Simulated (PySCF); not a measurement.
# diaminoborane (BN2H5): NMR shifts and electronic excitations at several levels of theory

Aim: compute the NMR shifts and electronic excitations of diaminoborane (BN2H5) (`NBN`) at several levels, and see how far they spread and what each costs.

The runs use PySCF 2.14.0, with density-fitted response routines of our own; the level of theory stands in each step. All values are computed, except where a source is named. Atoms count from 0, in the outputs and in this text.

**Measured values to compare with.**

From NIST CCCBDB Release 22 (SRD 101), experimental dipoles, for the gas: dipole moment 1.245 D.

How close the calculation comes is told below.

### Step 1. Starting geometry

8 atoms, charge 0, multiplicity 1; geometry from: GFN2-xTB. The atoms were then displaced at random by about 0.01 Å, so the start is not that level's minimum.

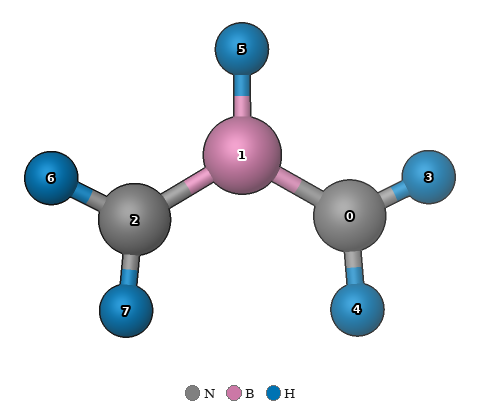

The starting geometry (nitrogen grey, boron pink, hydrogen blue), atoms numbered.

### Step 2. Geometry optimisation at PBE0-D3(BJ)/def2-TZVP

Job settings and geometry (Å):

```
{"job": {"xc": "PBE0", "basis": "def2-TZVP", "d3": "d3bj", "grid": 2, "shake": 0.01, "kind": "geom"}, "charge": 0, "multiplicity": 1}
N     -1.197960    -0.107570    -0.124410
B      0.076350    -0.441950     0.252210
N      1.144130     0.392590    -0.070530
H     -1.993600    -0.636410     0.072650
H     -1.439320     0.754440    -0.640400
H      0.259270    -1.429920     0.840350
H      2.122730     0.184300     0.186810
H      1.083520     1.265380    -0.569140
```

Command:

```console
$ OMP_NUM_THREADS=1 python probes_run.py task.json out
```

The driver reads the jobs from task.json and runs them one after another.

What it wrote:

```text
step   0  E = -137.33312013  max force = 0.044440
step   1  E = -137.33558942  max force = 0.007878
step   2  E = -137.33608199  max force = 0.009277
step   3  E = -137.33746387  max force = 0.004895
step   4  E = -137.33714015  max force = 0.006058
step   5  E = -137.33773653  max force = 0.001186
step   6  E = -137.33777589  max force = 0.001139
step   7  E = -137.33781498  max force = 0.000695
step   8  E = -137.33783529  max force = 0.000635
step   9  E = -137.33783932  max force = 0.000191
optimisation converged
```

It took 56 s on 1 thread of Arm Neoverse N1, shared host; peak memory 0.52 GiB.

Relaxation path: (the energy doesn't fall at every step)

| step | energy from step 0 (eV) | largest force component (eV/Å) |
| --- | --- | --- |
| 0 | 0.0000 | 2.2852 |
| 1 | -0.0672 | 0.4051 |
| 2 | -0.0806 | 0.4770 |
| 3 | -0.1182 | 0.2517 |
| 4 | -0.1094 | 0.3115 |
| 5 | -0.1256 | 0.0610 |
| 6 | -0.1267 | 0.0586 |
| 7 | -0.1278 | 0.0357 |
| 8 | -0.1283 | 0.0327 |
| 9 | -0.1284 | 0.0098 |

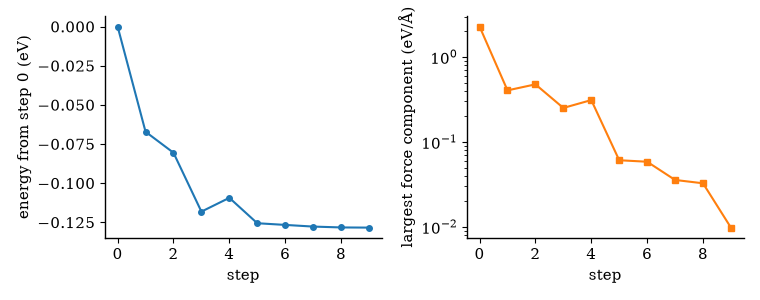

Energy and largest force along the relaxation.

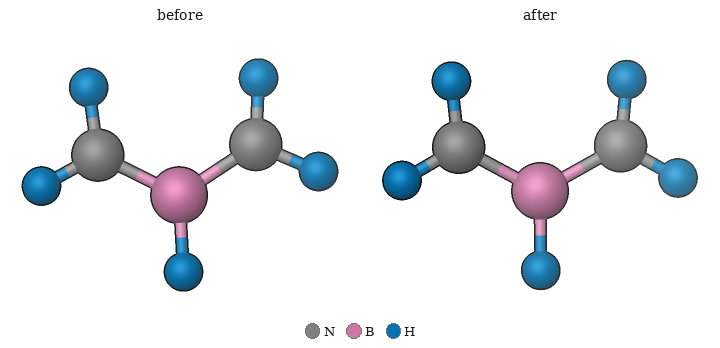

The geometry before (left) and after (right).

Distances of close pairs at the start and the end, largest changes first:

| bond | before (Å) | after (Å) | change (Å) |
| --- | --- | --- | --- |
| N0–B1 | 1.370 | 1.409 | +0.039 |
| B1–H5 | 1.164 | 1.200 | +0.035 |
| N2–H6 | 1.033 | 1.002 | -0.031 |
| N0–H4 | 1.033 | 1.005 | -0.028 |
| N0–H3 | 0.975 | 1.002 | +0.027 |
| B1–N2 | 1.393 | 1.409 | +0.016 |
| N2–H7 | 1.007 | 1.005 | -0.002 |

The end geometry stands in the next job.

| at the end point | value |
| --- | --- |
| point group (found at 0.08 Å tolerance) | C2v |
| rotational constants (GHz, main isotopes) | 53.321, 9.107, 7.778 |
| dipole moment (D) | 1.37 |

### Step 3. Shielding tensors: PBE0/pcSseg-2

Job settings and geometry (Å):

```
{"job": {"kind": "nmr", "xc": "PBE0", "basis": "pcSseg-2"}, "charge": 0, "multiplicity": 1}
N     -1.244967     0.031119    -0.031048
B      0.065235    -0.431705     0.202902
N      1.212051     0.305337    -0.152889
H     -2.050003    -0.506307     0.229481
H     -1.468935     0.913472    -0.456562
H      0.210807    -1.500602     0.727570
H      2.137646    -0.036386     0.024295
H      1.193899     1.206368    -0.597380
```

With the program's defaults for keys left out, this is: GIAO PBE0/pcSseg-2 NMR shielding, non-relativistic, gas phase.

What it wrote:

```text
coarse grid: 6312 points
cycle   1  E = -137.2756955625  dE =  1.859e-01  |g| = 5.059e-01  |ddm| = 1.739e+00
cycle   2  E = -137.2463475872  dE =  2.935e-02  |g| = 6.396e-01  |ddm| = 6.552e-01
cycle   3  E = -137.3345555035  dE = -8.821e-02  |g| = 4.028e-02  |ddm| = 3.508e-01
cycle   4  E = -137.3348889606  dE = -3.335e-04  |g| = 1.667e-02  |ddm| = 3.592e-02
cycle   5  E = -137.3349576503  dE = -6.869e-05  |g| = 1.398e-03  |ddm| = 1.232e-02
cycle   6  E = -137.3349581877  dE = -5.374e-07  |g| = 3.518e-04  |ddm| = 1.335e-03
final grid: 60056 points
cycle   7  E = -137.3390053314  dE = -4.874e-05  |g| = 7.706e-03  |ddm| = 2.170e-02
cycle   8  E = -137.3389966769  dE =  8.654e-06  |g| = 1.020e-02  |ddm| = 8.235e-03
cycle   9  E = -137.3390176135  dE = -2.094e-05  |g| = 3.112e-04  |ddm| = 4.563e-03
cycle  10  E = -137.3390176351  dE = -2.166e-08  |g| = 1.583e-04  |ddm| = 3.681e-04
cycle  11  E = -137.3390176415  dE = -6.368e-09  |g| = 1.168e-05  |ddm| = 1.177e-04
cycle  12  E = -137.3390176415  dE = -2.638e-11  |g| = 2.021e-06  |ddm| = 8.291e-06
converged SCF energy = -137.3390176415

GIAO shielding tensors (ppm)
atom      isotropic    diamagn.    paramagn.     s11        s22        s33       span
  0 N      198.535     317.923    -119.387    137.013    215.065    243.528    106.515
  1 B       74.408     192.630    -118.222     39.816     70.315    113.093     73.277
  2 N      198.515     317.901    -119.387    137.035    215.082    243.428    106.393
  3 H       29.076      31.099      -2.023     23.885     25.775     37.567     13.682
  4 H       29.384      32.515      -3.131     24.268     26.684     37.200     12.932
  5 H       27.205      29.799      -2.595     25.420     27.795     28.399      2.979
  6 H       29.076      31.076      -2.000     23.887     25.773     37.568     13.681
  7 H       29.388      32.510      -3.122     24.269     26.689     37.207     12.938
```

It took 17 s on 1 thread of Arm Neoverse N1, shared host; peak memory 0.71 GiB.

Shifts follow as δ = σ(reference) − σ, with reference shieldings (ppm) from runs at the same level and on the same kind of geometry: ¹H TMS 31.52, ¹⁵N NH3 263.8, ¹¹B BF3·OEt2 98.7. The references are single molecules in the gas phase, so shifts against H2O, NH3, PH3, H3PO4 or CFCl3 are not on the usual liquid scales and can be off by tens of ppm. Atoms listed in one row are averaged.

| atoms | environment | σ (ppm) | δ (ppm) |
| --- | --- | --- | --- |
| H5 | hydrogen on a boron bonded to 2 N | 27.20 | 4.32 |
| H3, H4, H6, H7 | hydrogen on a nitrogen bonded to B | 29.23 | 2.29 |
| N0, N2 | nitrogen bonded to B, 2 H | 198.5 | 65.3 |
| B1 | boron bonded to 2 N, H | 74.4 | 24.3 |

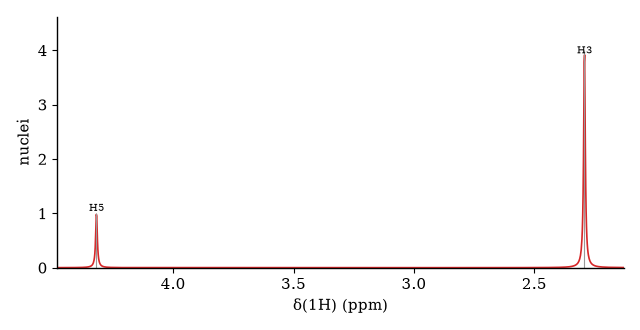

¹H lines at the computed shifts, without couplings. Lines are broadened to a width of 0.01 ppm (Lorentzian).

Charges from the same density, by scheme (e):

| atoms | Mulliken | IAO | Hirshfeld | ESP fit |
| --- | --- | --- | --- | --- |
| N0, N2 | -0.48 | -0.62 | -0.27 | -1.16 |
| B1 | 0.47 | 0.16 | 0.13 | 0.76 |

Mulliken charges:

| atom | value (e) |
| --- | --- |
| N0 | -0.48 |
| B1 | 0.47 |
| N2 | -0.48 |
| H3 | 0.16 |
| H4 | 0.14 |
| H5 | -0.12 |
| H6 | 0.16 |
| H7 | 0.14 |

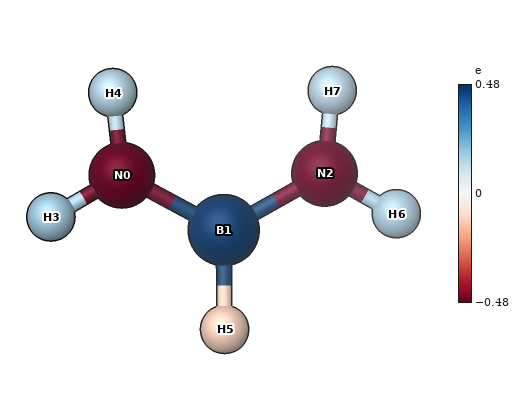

Mulliken charges, as colours on the atoms.

Mayer bond orders: N0–B1 1.22, B1–N2 1.23.

The fields below are evaluated on a grid from the run's orbitals.

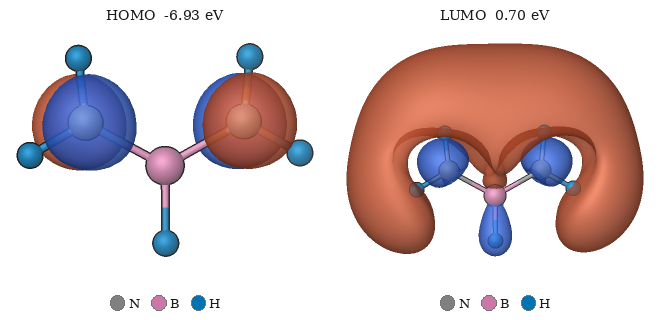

Frontier orbitals at PBE0/pcSseg-2; each surface holds 70 % of the orbital's density, blue and red mark the sign.

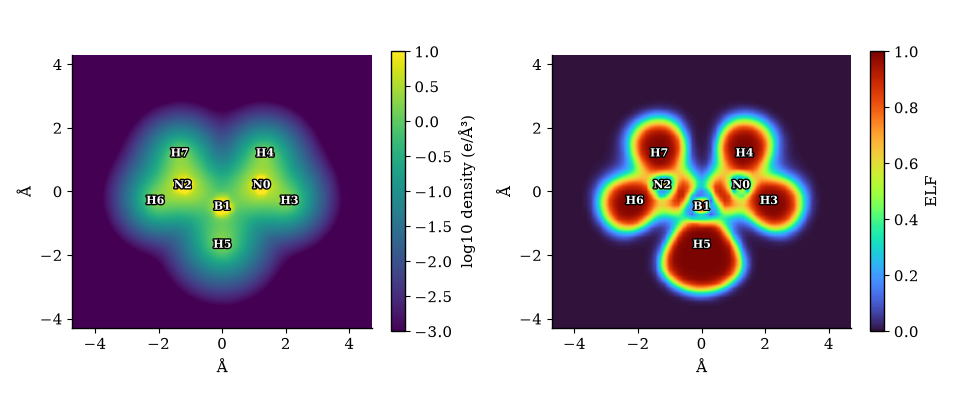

Density (left) and ELF (right) in a plane through or near 8 of the atoms.

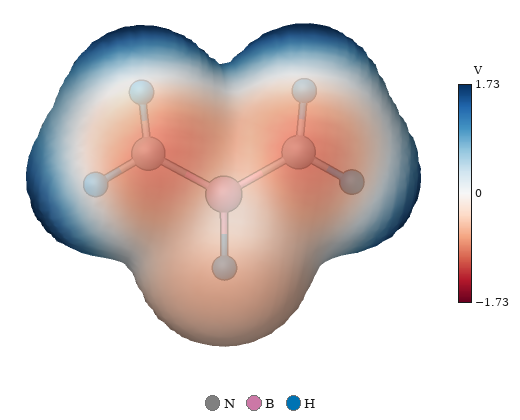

The potential that a unit positive charge feels on the 0.002 e/bohr³ surface, from the 1st to the 99th percentile, from -0.98 V near N2 to 1.73 V near H4.

(Part 1 of 2 ends here.)
